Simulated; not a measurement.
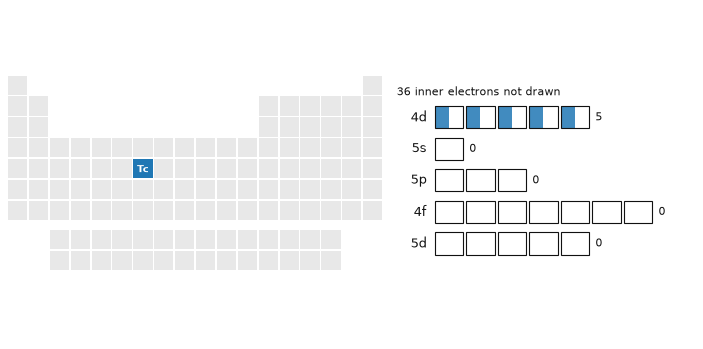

Fig. 1: Left, the place of technetium in the periodic table; right, the outer shells as the input fills them: a box for each of the 2l + 1 orbitals, shaded by the share of the shell that is filled, with the electron count at the right.

## Run report: Tc²⁺, atomic calculation

- system: the technetium ion Tc²⁺ in the configuration [Kr] 4d5 (high spin).
- method: scalar-relativistic Kohn-Sham, RPBE, spin-polarised, spherical densities, finite nucleus (the in-house radial solver)

## Results in brief

- outcome: converged
- total energy: −4285.1472 hartree
- kinetic energy: 4424.6815 hartree
- electron–nucleus energy: −10302.9385 hartree
- Hartree energy: 1721.4464 hartree
- exchange–correlation energy: −128.336691 hartree
- radius at density 0.001 e/bohr³: 3.51 bohr
- SCF iterations: 15
- hardware: 1 CPU thread, shared host

## Input
```
Z 43
configuration [Kr] 4d5 5s0 5p0 4f0 5d0
relativity scalar-relativistic
functional rpbe,pbe
spin polarised
nucleus finite rms 4.4112 fm
c 137.035999084
```

Energies in input and log are in hartree, lengths in bohr (the nuclear radius in fm).

## Log
```
1s      1   1.0000        -767.51552750
2s      1   1.0000        -110.00750475
2p      1   3.0000         -98.50052469
3s      1   1.0000         -19.64474979
3p      1   3.0000         -15.86907785
3d      1   5.0000          -9.76669322
4s      1   1.0000          -3.33153676
4p      1   3.0000          -2.30692192
4d      1   5.0000          -0.87348702
5s      1   0.0000          -0.69872644
5p      1   0.0000          -0.49910948
4f      1   0.0000          -0.16214508
5d      1   0.0000          -0.26176986
1s      2   1.0000        -767.51619282
2s      2   1.0000        -109.98366201
2p      2   3.0000         -98.48295653
3s      2   1.0000         -19.63365914
3p      2   3.0000         -15.85619566
3d      2   5.0000          -9.74532541
4s      2   1.0000          -3.20867323
4p      2   3.0000          -2.17267786
4d      2   0.0000          -0.73461883
5s      2   0.0000          -0.61443395
5p      2   0.0000          -0.42328164
4f      2   0.0000          -0.13078944
5d      2   0.0000          -0.20786876
Etot -4285.147216992432
Ekin 4424.681543010209
Encl -10302.93851354484
Eh 1721.4464448744138
Exc -128.3366913322149
err 6.8865777350001815e-09
it 15
```

## Orbitals

```
orbital  occupation  energy (eV)  ⟨r⟩ (bohr)  outer maximum (bohr)
1s down           1     −20885.2     0.03428                0.0223
  1s up           1     −20885.2     0.03428                0.0223
  2s up           1      −2993.5      0.1496                 0.126
2s down           1      −2992.8      0.1496                 0.126
  2p up           3      −2680.3      0.1304                 0.101
2p down           3      −2679.9      0.1304                 0.101
  3s up           1     −534.561      0.4153                 0.372
3s down           1     −534.259      0.4152                 0.372
  3p up           3     −431.820      0.4163                 0.366
3p down           3     −431.469      0.4162                 0.366
  3d up           5     −265.765      0.3990                 0.311
3d down           5     −265.184      0.3989                 0.312
  4s up           1      −90.656       1.062                 0.953
4s down           1      −87.312       1.054                 0.947
  4p up           3      −62.775       1.175                  1.03
4p down           3      −59.122       1.167                  1.02
  4d up           5      −23.769       1.603                  1.27
4d down           0      −19.990       1.642                  1.26
  5s up           0      −19.013       2.815                  2.48
  5p up           0      −13.581       3.390                  3.01
```

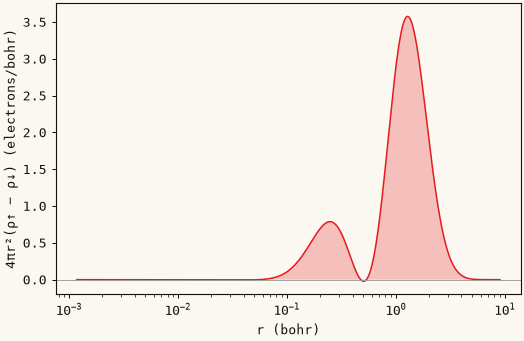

Fig. 2: The radial spin density. The curve integrates to 5 unpaired electrons, held by 4d (+5). Its largest value, 3.58 electrons/bohr, lies near r = 1.3 bohr. Regions of the opposite sign are negligible.

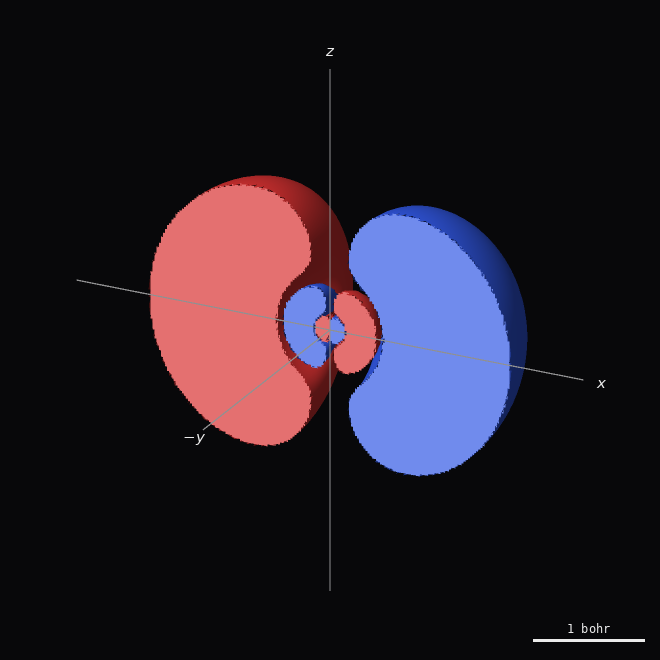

Fig. 3: One occupied orbital of up spin is shown. The surface of constant |ψ| that holds about 85 % of the electron is drawn, blue where ψ is positive and red where it is negative, with the half in front of the xz plane cut away and the cut face painted. The radial function comes from the spherical calculation and is multiplied by a real spherical harmonic; the overall sign is chosen so that the largest lobe of P(r) is positive; at the scalar-relativistic level it is the large component. It is 4p(x) of up spin. It has the nodal plane yz and 2 radial nodes, at r = 0.155 and 0.505 bohr. The outermost maximum of P² lies at 1.03 bohr, ⟨r⟩ = 1.17 bohr, 90 % of the charge lies within 1.74 bohr, and the eigenvalue is −62.8 eV, with 3 electrons in the shell for this spin.

The run behind this took 0.19 s of wall time on one thread (processor not recorded).
